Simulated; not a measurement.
# AgInTe₂: the dielectric function

AgInTe₂ (space group I4̄2d, No. 122), with a = 6.467 Å and c = 12.633 Å. The response was computed with r²SCAN, for independent particles, on a mesh of 6 × 6 × 6 k-points with the bands interpolated in between, with Gaussian lines of 0.17 eV full width.

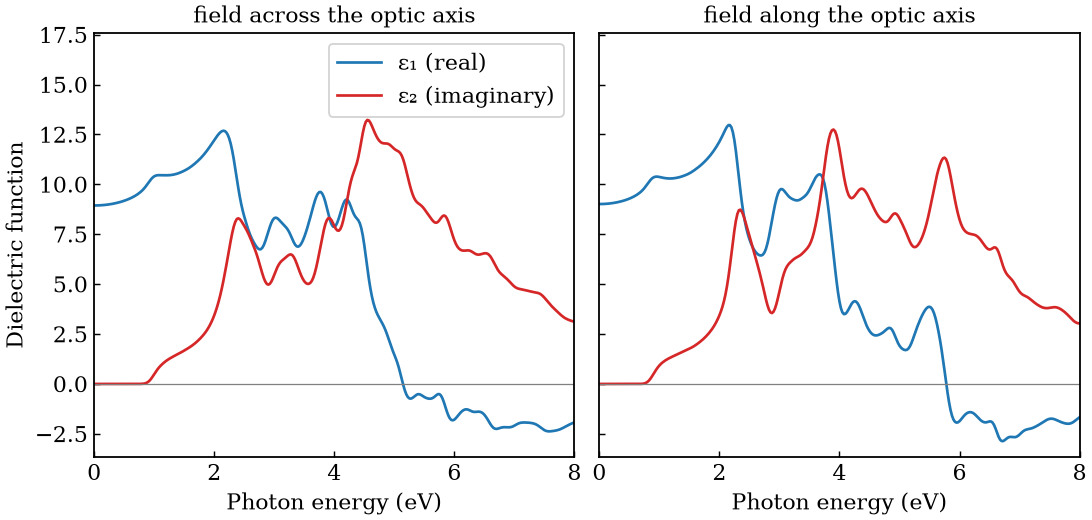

With the ions held still, the dielectric constant at zero frequency is 8.94 with the field across the optic axis; its root, 2.99, is the refractive index between the lattice vibrations and the gap. ε₂ is largest at 4.5 eV, where it reaches 13.2, with further clear peaks at 2.4 and 3.3 eV. ε₁ turns negative at 5.1 eV. With the field along the optic axis, ε₁ starts from 9.01 (an index of 3.00). ε₂ is largest at 3.9 eV, where it reaches 12.7, with further clear peaks at 2.3 and 5.7 eV. ε₁ turns negative at 5.8 eV. The smallest vertical gap is 0.86 eV.

Excitons are missing, so measured absorption is stronger near its onset. Local fields are left out too. r²SCAN as a rule gives too small a gap, while the missing spin–orbit coupling, sizeable for Te and In, as a rule widens it.

Run time: 4.4 min on 4 threads of Intel Xeon Platinum 8488C (Sapphire Rapids), shared host (SCF, optical response and bands, r2SCAN, InAgTe2, 8 atoms, k-mesh 5×5×5, cutoff 500 eV, dense mesh 6×6×6).
